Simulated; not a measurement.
# PH₄ (doublet): the correlation ladder at scale of all distances = 1.473, 6-31G

How much of the correlation energy of PH₄ (doublet) does each wave-function method recover here?

Program: an electronic-structure code, Gaussian basis. Level of theory: 6-31G, core rule «outside noble gas», up to 5 orbitals frozen. These are calculated values, not measurements.

The runs, in order: UHF; CCSD(T) on ROHF; CCSD(T) on UHF; BCCD(T) on ROHF; CISD; CCSDT(Q) on ROHF; CCSDT(Q) on UHF; CISDTQ; CCSDTQ on ROHF; CCSDTQ on UHF; CASSCF and MRCISD+Q, 3 electrons in 3 orbitals; CASSCF and NEVPT2, 3 electrons in 3 orbitals; CASSCF and MRCISD+Q, 9 electrons in 8 orbitals; CASSCF and NEVPT2, 9 electrons in 8 orbitals; Full CI.

20 further runs of the same task are left out: 3 for a known fault of the program, 13 that didn't finish, 4 set aside as unsound or not needed.

## Step 1: The geometry

The geometry derives from a PBE0/def2-TZVP stationary point (not a proven minimum). All distances are scaled together.

5 atoms, charge 0, spin multiplicity 2.

Atoms are counted from 1 here; the program's logs count them from 0.

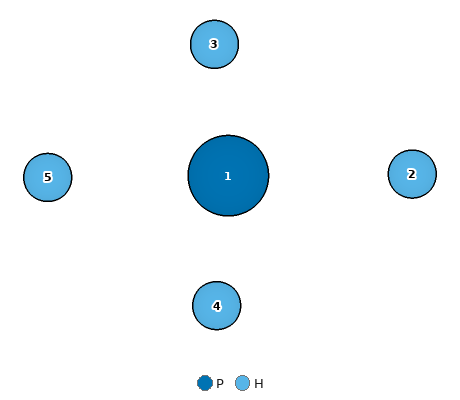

The structure; colours as in the key; atoms are numbered from 1 in the order of the file.

In the tables R marks a restricted open-shell determinant and U an unrestricted one; 'valence' is the active space of 9 electrons in 8 orbitals; 'pair' is the active space of 3 electrons in 3 orbitals; energies count from the table's Hartree-Fock row.

## Step 2: UHF

File in.yaml:

```yaml
crystal:
  periodic: [false, false, false]
  atoms:
    - {symbol: P, position_ang: [0.067209, 0.000000, 0.000000]}
    - {symbol: H, position_ang: [0.238003, 0.000000, -2.231106]}
    - {symbol: H, position_ang: [-1.270654, 1.588245, 0.000000]}
    - {symbol: H, position_ang: [-1.270654, -1.588245, 0.000000]}
    - {symbol: H, position_ang: [0.238003, 0.000000, 2.231106]}
basis:
  gaussian: {orbitals: 6-31G}
magnetization: {spin_polarized: true, initial_magnetization: 1}
hamiltonian: {xc: hf}
output: {orbitals: {seedname: orbitals}}
```

The run is started by

```bash
$ dft run in.yaml --threads 1 --pin off --events-out ev --progress --plain --max-ram 2393MiB
```

What it wrote:

```text
Functional definition: HF
  name "HF"
  cite "Fock, Z. Phys. 61, 126 (1930) doi:10.1007/BF01340294"
  parent pbe
  exchange = exact_x
  correlation = 0
268 factors; integrals over basis functions are off by at most 1.8e-4 eV
mean field evaluation 1: about -9323.5584 eV, gradient 5.7e0 eV
mean field evaluation 2: about -9323.5588 eV, gradient 5.7e0 eV
mean field evaluation 4: about -9324.7667 eV, gradient 3.1e0 eV
mean field evaluation 8: about -9325.2367 eV, gradient 2.5e-1 eV
mean field evaluation 16: about -9326.0298 eV, gradient 2.8e-2 eV
mean field evaluation 32: about -9326.0298 eV, gradient 7.1e-6 eV
mean field evaluation 64: about -9315.5781 eV, gradient 1.3e1 eV
mean field evaluation 96: about -9325.0583 eV, gradient 2.6e0 eV
mean field -9326.02980998 eV, -342.7252741067 hartree, gradient 1.2e-5 eV, S^2 2.302441; 6 other end points of the search recorded, 0 dependent functions left out
reference -9326.02980998 eV, -342.7252741067 hartree; 10, 9 occupied and 11, 12 virtual orbitals, 268 factors
Total energy: -9326.02980998 eV, -342.7252741067 hartree
```

It took 0.3 s on 1 thread of Arm Neoverse V1, shared host.

From the report: ⟨S²⟩ of the determinant 2.302 (pure doublet: 0.75). The determinant is far from a pure spin state, so its energy mixes those of several spin states (harmless only where they are near-degenerate, as at dissociation).

## Step 3: CCSD(T) on ROHF

Edit in.yaml of step 2 so:

```diff
@@ -10,4 +10,3 @@
   gaussian: {orbitals: 6-31G}
-magnetization: {spin_polarized: true, initial_magnetization: 1}
-hamiltonian: {xc: hf}
-output: {orbitals: {seedname: orbitals}}
+magnetization: {spin_polarized: false, initial_magnetization: 1}
+correlation: {method: ccsd_t, electrons: outside_noble_gas}
```

Launched as before.

What it wrote, cut to the lines that bear on the results:

```text
Functional definition: HF
  name "HF"
  cite "Fock, Z. Phys. 61, 126 (1930) doi:10.1007/BF01340294"
  parent pbe
[...]
268 factors; integrals over basis functions are off by at most 1.8e-4 eV
[...]
mean field -9324.19460603 eV, -342.6578316056 hartree, gradient 2.8e-6 eV, S^2 0.750000; 3 other end points of the search recorded, 0 dependent functions left out
[...]
determinant -9324.19460603 eV, -342.6578316056 hartree, with singles and doubles -9328.83619140 eV, -342.8284067218 hartree
determinant -9323.74106912 eV, -342.6411644316 hartree, with singles and doubles -9328.88485483 eV, -342.8301950699 hartree
determinant -9324.19460603 eV, -342.6578316056 hartree, with singles and doubles -9328.88209340 eV, -342.8300935892 hartree
determinant -9323.74106912 eV, -342.6411644316 hartree, with singles and doubles -9328.88926693 eV, -342.8303572115 hartree
unrestricted determinant -9326.02980998 eV, -342.7252741067 hartree, S^2 2.3024
5 core orbitals not correlated: weight in the atoms' cores, before any rotation towards them, 1.000 or more for the frozen orbitals, at most 0.000 for the correlated occupied ones
reference -9323.74106912 eV, -342.6411644316 hartree; 5, 4 occupied and 11, 12 virtual orbitals, 268 factors
second order -3.11407506 eV of doubles, -0.39312115 eV of singles
cycle   1  -4.29550098 eV  change   -8.6e-1 eV  update   1.3e-1
[...]
cycle  16  -5.14820370 eV  change   -5.5e-6 eV  update   5.2e-6
perturbative correction -0.11151949 eV, -0.0040982655 hartree
WARN: these amplitudes may be one of several solutions (largest doubles amplitude 0.24, level shift 0.43 eV)
Total energy: -9329.00079231 eV, -342.8344556937 hartree
```

Wall time 0.9 s (1 thread of Arm Neoverse V1, shared host).

From the report: correlation -5.2597 eV; T1 0.056; largest double amplitude 0.24. The report flags that the cluster equations may have other roots.

## Step 4: CCSD(T) on UHF

Edit in.yaml of step 3 so:

```diff
@@ -10,3 +10,3 @@
   gaussian: {orbitals: 6-31G}
-magnetization: {spin_polarized: false, initial_magnetization: 1}
+magnetization: {spin_polarized: true, initial_magnetization: 1}
 correlation: {method: ccsd_t, electrons: outside_noble_gas}
```

Launched as before.

What it wrote, cut to the lines that bear on the results:

```text
Functional definition: HF
  name "HF"
  cite "Fock, Z. Phys. 61, 126 (1930) doi:10.1007/BF01340294"
  parent pbe
[...]
268 factors; integrals over basis functions are off by at most 1.8e-4 eV
[...]
mean field -9326.02980998 eV, -342.7252741067 hartree, gradient 2.2e-6 eV, S^2 2.302443; 11 other end points of the search recorded, 0 dependent functions left out
determinant -9326.02980998 eV, -342.7252741067 hartree, with singles and doubles -9328.75710083 eV, -342.8255001969 hartree
determinant -9325.60607044 eV, -342.7097019657 hartree, with singles and doubles -9328.89843496 eV, -342.8306941304 hartree
determinant -9325.58057092 eV, -342.7087648759 hartree, with singles and doubles -9328.89400500 eV, -342.8305313324 hartree
determinant -9325.17654407 eV, -342.6939171631 hartree, with singles and doubles -9328.33749923 eV, -342.8100801225 hartree
[...]
determinant -9325.22874170 eV, -342.6958353905 hartree, with singles and doubles -9328.87253329 eV, -342.8297422613 hartree
determinant -9324.49968424 eV, -342.6690430230 hartree, with singles and doubles -9328.82760677 eV, -342.8280912422 hartree
5 core orbitals not correlated: weight in the atoms' cores, before any rotation towards them, 1.000 or more for the frozen orbitals, at most 0.000 for the correlated occupied ones
reference -9326.02980998 eV, -342.7252741067 hartree; 5, 4 occupied and 11, 12 virtual orbitals, 268 factors
second order -1.01578992 eV of doubles, -0.00000000 eV of singles
cycle   1  -2.74656530 eV  change    3.5e-6 eV  update   2.7e-6
[...]
cycle   3  -2.74654964 eV  change    4.4e-6 eV  update   1.1e-6
perturbative correction -0.08077676 eV, -0.0029684912 hartree
WARN: the results are in doubt because among natural orbitals full CI differs from the method by -0.128 eV
Total energy: -9328.85713638 eV, -342.8291764355 hartree
In doubt: among natural orbitals full CI differs from the method by -0.128 eV
```

Wall time 1.4 s (1 thread of Arm Neoverse V1, shared host).

From the report: ⟨S²⟩ of the determinant 2.302 (pure doublet: 0.75); correlation -2.8273 eV; T1 0.123; largest double amplitude 0.17. The determinant is far from a pure spin state, so its energy mixes those of several spin states (harmless only where they are near-degenerate, as at dissociation). Mind the lines of doubt at the end of the log.

## Step 5: BCCD(T) on ROHF

Edit in.yaml of step 4 so:

```diff
@@ -10,3 +10,3 @@
   gaussian: {orbitals: 6-31G}
-magnetization: {spin_polarized: true, initial_magnetization: 1}
-correlation: {method: ccsd_t, electrons: outside_noble_gas}
+magnetization: {spin_polarized: false, initial_magnetization: 1}
+correlation: {method: bccd_t, electrons: outside_noble_gas}
```

Same command.

What it wrote, cut to the lines that bear on the results:

```text
Functional definition: HF
  name "HF"
  cite "Fock, Z. Phys. 61, 126 (1930) doi:10.1007/BF01340294"
  parent pbe
[...]
268 factors; integrals over basis functions are off by at most 1.8e-4 eV
[...]
mean field -9324.19460603 eV, -342.6578316056 hartree, gradient 2.8e-6 eV, S^2 0.750000; 3 other end points of the search recorded, 0 dependent functions left out
[...]
determinant -9324.19460603 eV, -342.6578316056 hartree, with singles and doubles -9328.83619140 eV, -342.8284067218 hartree
determinant -9323.74106912 eV, -342.6411644316 hartree, with singles and doubles -9328.88485483 eV, -342.8301950699 hartree
determinant -9324.19460603 eV, -342.6578316056 hartree, with singles and doubles -9328.88209340 eV, -342.8300935892 hartree
determinant -9323.74106912 eV, -342.6411644316 hartree, with singles and doubles -9328.88926693 eV, -342.8303572115 hartree
unrestricted determinant -9326.02980998 eV, -342.7252741067 hartree, S^2 2.3024
5 core orbitals not correlated: weight in the atoms' cores, before any rotation towards them, 1.000 or more for the frozen orbitals, at most 0.000 for the correlated occupied ones
reference -9323.74106912 eV, -342.6411644316 hartree; 5, 4 occupied and 11, 12 virtual orbitals, 268 factors
second order -3.11407506 eV of doubles, -0.39312115 eV of singles
cycle   1  -5.17750065 eV  change   -2.9e-2 eV  update   1.9e-2
[...]
cycle  13  -5.14840499 eV  change   -3.1e-6 eV  update   6.9e-6
perturbative correction -0.09941054 eV, -0.0036532701 hartree
WARN: these amplitudes may be one of several solutions (largest doubles amplitude 0.21, level shift 0.43 eV)
Total energy: -9328.98888466 eV, -342.8340180953 hartree
```

Run time: 1.1 s. Hardware: 1 thread of Arm Neoverse V1, shared host.

From the report: correlation -5.2478 eV; largest double amplitude 0.21. The report flags that the cluster equations may have other roots.

## Step 6: CISD

Edit in.yaml of step 5 so:

```diff
@@ -11,2 +11,2 @@
 magnetization: {spin_polarized: false, initial_magnetization: 1}
-correlation: {method: bccd_t, electrons: outside_noble_gas}
+correlation: {active_space: {ras: {orbitals: [4, 1, 11], electrons: 9, max_holes: 2, max_particles: 2}, fixed_orbitals: true}}
```

The command is unchanged.

What it wrote:

```text
Functional definition: HF
  name "HF"
  cite "Fock, Z. Phys. 61, 126 (1930) doi:10.1007/BF01340294"
  parent pbe
  exchange = exact_x
  correlation = 0
268 factors; integrals over basis functions are off by at most 1.8e-4 eV
mean field evaluation 1: about -9323.5781 eV, gradient 4.6e0 eV
mean field evaluation 2: about -9323.5784 eV, gradient 4.6e0 eV
mean field evaluation 4: about -9323.7378 eV, gradient 6.2e-1 eV
mean field evaluation 8: about -9323.7411 eV, gradient 2.6e-2 eV
mean field evaluation 16: about -9323.7411 eV, gradient 1.2e-5 eV
mean field evaluation 32: about -9323.7400 eV, gradient 2.1e-1 eV
mean field -9324.19460603 eV, -342.6578316056 hartree, gradient 2.8e-6 eV, S^2 0.750000; 3 other end points of the search recorded, 0 dependent functions left out
reference -9324.19460603 eV, -342.6578316056 hartree; 10, 9 occupied and 11, 12 virtual orbitals, 268 factors
state -9328.13902621 eV, -342.8027863734 hartree
Total energy: -9328.13902621 eV, -342.8027863734 hartree
```

Wall time 0.39 s (1 thread of Arm Neoverse V1, shared host).

From the report: 2,773 determinants.

## Step 7: CCSDT(Q) on ROHF

Edit in.yaml of step 6 so:

```diff
@@ -11,2 +11,2 @@
 magnetization: {spin_polarized: false, initial_magnetization: 1}
-correlation: {active_space: {ras: {orbitals: [4, 1, 11], electrons: 9, max_holes: 2, max_particles: 2}, fixed_orbitals: true}}
+correlation: {method: ccsdt_q, electrons: outside_noble_gas}
```

Same command.

What it wrote, cut to the lines that bear on the results:

```text
Functional definition: HF
  name "HF"
  cite "Fock, Z. Phys. 61, 126 (1930) doi:10.1007/BF01340294"
  parent pbe
[...]
452 factors; integrals over basis functions are off by at most 9.4e-8 eV
[...]
mean field -9324.19475698 eV, -342.6578371528 hartree, gradient 2.9e-6 eV, S^2 0.750000; 3 other end points of the search recorded, 0 dependent functions left out
[...]
determinant -9324.19475698 eV, -342.6578371528 hartree, with singles and doubles -9328.83628682 eV, -342.8284102283 hartree
determinant -9323.74123162 eV, -342.6411704031 hartree, with singles and doubles -9328.88495007 eV, -342.8301985696 hartree
determinant -9324.19475698 eV, -342.6578371528 hartree, with singles and doubles -9328.88218694 eV, -342.8300970266 hartree
determinant -9323.74123162 eV, -342.6411704031 hartree, with singles and doubles -9328.88935936 eV, -342.8303606081 hartree
unrestricted determinant -9326.02990969 eV, -342.7252777712 hartree, S^2 2.3024
5 core orbitals not correlated: weight in the atoms' cores, before any rotation towards them, 1.000 or more for the frozen orbitals, at most 0.000 for the correlated occupied ones
reference -9323.74123162 eV, -342.6411704031 hartree; 5, 4 occupied and 11, 12 virtual orbitals, 452 factors
second order -3.11412970 eV of doubles, -0.39311831 eV of singles
cycle   1  -4.29549512 eV  change   -8.6e-1 eV  update   1.3e-1
[...]
cycle  22  -5.27535229 eV  change   -4.0e-7 eV  update   4.7e-7
perturbative correction -0.00286954 eV, -0.0001054535 hartree
WARN: these amplitudes may be one of several solutions (largest doubles amplitude 0.26, level shift 0.43 eV)
Total energy: -9329.01945344 eV, -342.8351414775 hartree
```

It took 4.3 s on 1 thread of Arm Neoverse V1, shared host.

From the report: correlation -5.2782 eV; T1 0.053; largest double amplitude 0.26. The report flags that the cluster equations may have other roots.

## Step 8: CCSDT(Q) on UHF

Edit in.yaml of step 7 so:

```diff
@@ -10,3 +10,3 @@
   gaussian: {orbitals: 6-31G}
-magnetization: {spin_polarized: false, initial_magnetization: 1}
+magnetization: {spin_polarized: true, initial_magnetization: 1}
 correlation: {method: ccsdt_q, electrons: outside_noble_gas}
```

The command is unchanged.

What it wrote, cut to the lines that bear on the results:

```text
Functional definition: HF
  name "HF"
  cite "Fock, Z. Phys. 61, 126 (1930) doi:10.1007/BF01340294"
  parent pbe
[...]
452 factors; integrals over basis functions are off by at most 9.4e-8 eV
[...]
mean field -9326.02990969 eV, -342.7252777712 hartree, gradient 2.2e-6 eV, S^2 2.302433; 11 other end points of the search recorded, 0 dependent functions left out
determinant -9326.02990969 eV, -342.7252777712 hartree, with singles and doubles -9328.75721441 eV, -342.8255043708 hartree
determinant -9325.60633967 eV, -342.7097118599 hartree, with singles and doubles -9328.89852712 eV, -342.8306975170 hartree
determinant -9325.58079288 eV, -342.7087730326 hartree, with singles and doubles -9328.89411056 eV, -342.8305352114 hartree
determinant -9325.17675932 eV, -342.6939250733 hartree, with singles and doubles -9328.33764158 eV, -342.8100853539 hartree
[...]
determinant -9325.54485369 eV, -342.7074522918 hartree, with singles and doubles -9328.80432227 eV, -342.8272355526 hartree
determinant -9325.22891095 eV, -342.6958416102 hartree, with singles and doubles -9328.87262913 eV, -342.8297457835 hartree
determinant -9324.49987943 eV, -342.6690501961 hartree, with singles and doubles -9328.82762627 eV, -342.8280919589 hartree
5 core orbitals not correlated: weight in the atoms' cores, before any rotation towards them, 1.000 or more for the frozen orbitals, at most 0.000 for the correlated occupied ones
reference -9326.02990969 eV, -342.7252777712 hartree; 5, 4 occupied and 11, 12 virtual orbitals, 452 factors
second order -1.01580406 eV of doubles, -0.00000000 eV of singles
cycle   1  -1.33697928 eV  change   -3.2e-1 eV  update   8.8e-2
[...]
cycle  21  -2.93612128 eV  change   -1.5e-7 eV  update   7.3e-7
perturbative correction -0.02007713 eV, -0.0007378210 hartree
Total energy: -9328.98610811 eV, -342.8339160590 hartree
```

Run time: 4.5 s. Hardware: 1 thread of Arm Neoverse V1, shared host.

From the report: ⟨S²⟩ of the determinant 2.302 (pure doublet: 0.75); correlation -2.9562 eV; T1 0.135; largest double amplitude 0.19. The determinant is far from a pure spin state, so its energy mixes those of several spin states (harmless only where they are near-degenerate, as at dissociation).

## Step 9: CISDTQ

Edit in.yaml of step 8 so:

```diff
@@ -10,3 +10,3 @@
   gaussian: {orbitals: 6-31G}
-magnetization: {spin_polarized: true, initial_magnetization: 1}
-correlation: {method: ccsdt_q, electrons: outside_noble_gas}
+magnetization: {spin_polarized: false, initial_magnetization: 1}
+correlation: {active_space: {ras: {orbitals: [4, 1, 11], electrons: 9, max_holes: 4, max_particles: 4}, fixed_orbitals: true}}
```

Launched as before.

What it wrote:

```text
Functional definition: HF
  name "HF"
  cite "Fock, Z. Phys. 61, 126 (1930) doi:10.1007/BF01340294"
  parent pbe
  exchange = exact_x
  correlation = 0
268 factors; integrals over basis functions are off by at most 1.8e-4 eV
mean field evaluation 1: about -9323.5781 eV, gradient 4.6e0 eV
mean field evaluation 2: about -9323.5784 eV, gradient 4.6e0 eV
mean field evaluation 4: about -9323.7378 eV, gradient 6.2e-1 eV
mean field evaluation 8: about -9323.7411 eV, gradient 2.6e-2 eV
mean field evaluation 16: about -9323.7411 eV, gradient 1.2e-5 eV
mean field evaluation 32: about -9323.7400 eV, gradient 2.1e-1 eV
mean field -9324.19460603 eV, -342.6578316056 hartree, gradient 2.8e-6 eV, S^2 0.750000; 3 other end points of the search recorded, 0 dependent functions left out
reference -9324.19460603 eV, -342.6578316056 hartree; 10, 9 occupied and 11, 12 virtual orbitals, 268 factors
state -9328.94092228 eV, -342.8322555105 hartree
Total energy: -9328.94092228 eV, -342.8322555105 hartree
```

Run time: 4.5 s. Hardware: 1 thread of Arm Neoverse V1, shared host.

From the report: 261,623 determinants.

## Step 10: CCSDTQ on ROHF

Edit in.yaml of step 9 so:

```diff
@@ -11,2 +11,2 @@
 magnetization: {spin_polarized: false, initial_magnetization: 1}
-correlation: {active_space: {ras: {orbitals: [4, 1, 11], electrons: 9, max_holes: 4, max_particles: 4}, fixed_orbitals: true}}
+correlation: {method: ccsdtq, electrons: outside_noble_gas}
```

Same command.

What it wrote, cut to the lines that bear on the results:

```text
Functional definition: HF
  name "HF"
  cite "Fock, Z. Phys. 61, 126 (1930) doi:10.1007/BF01340294"
  parent pbe
[...]
452 factors; integrals over basis functions are off by at most 9.4e-8 eV
[...]
mean field -9324.19475698 eV, -342.6578371528 hartree, gradient 2.9e-6 eV, S^2 0.750000; 3 other end points of the search recorded, 0 dependent functions left out
[...]
determinant -9324.19475698 eV, -342.6578371528 hartree, with singles and doubles -9328.83628682 eV, -342.8284102283 hartree
determinant -9323.74123162 eV, -342.6411704031 hartree, with singles and doubles -9328.88495007 eV, -342.8301985696 hartree
determinant -9324.19475698 eV, -342.6578371528 hartree, with singles and doubles -9328.88218694 eV, -342.8300970266 hartree
determinant -9323.74123162 eV, -342.6411704031 hartree, with singles and doubles -9328.88935936 eV, -342.8303606081 hartree
unrestricted determinant -9326.02990969 eV, -342.7252777712 hartree, S^2 2.3024
5 core orbitals not correlated: weight in the atoms' cores, before any rotation towards them, 1.000 or more for the frozen orbitals, at most 0.000 for the correlated occupied ones
reference -9323.74123162 eV, -342.6411704031 hartree; 5, 4 occupied and 11, 12 virtual orbitals, 452 factors
second order -3.11412970 eV of doubles, -0.39311831 eV of singles
cycle   1  -4.29549512 eV  change   -8.6e-1 eV  update   1.3e-1
[...]
cycle  21  -5.27321736 eV  change    1.6e-7 eV  update   8.6e-7
WARN: these amplitudes may be one of several solutions (largest doubles amplitude 0.25, level shift 0.43 eV)
Total energy: -9329.01444898 eV, -342.8349575668 hartree
```

Run time: 33 s. Hardware: 1 thread of Arm Neoverse V1, shared host; peak memory 0.3 GiB.

From the report: correlation -5.2732 eV; T1 0.053; largest double amplitude 0.25. The report flags that the cluster equations may have other roots.

(Part 1 of 2 ends here.)
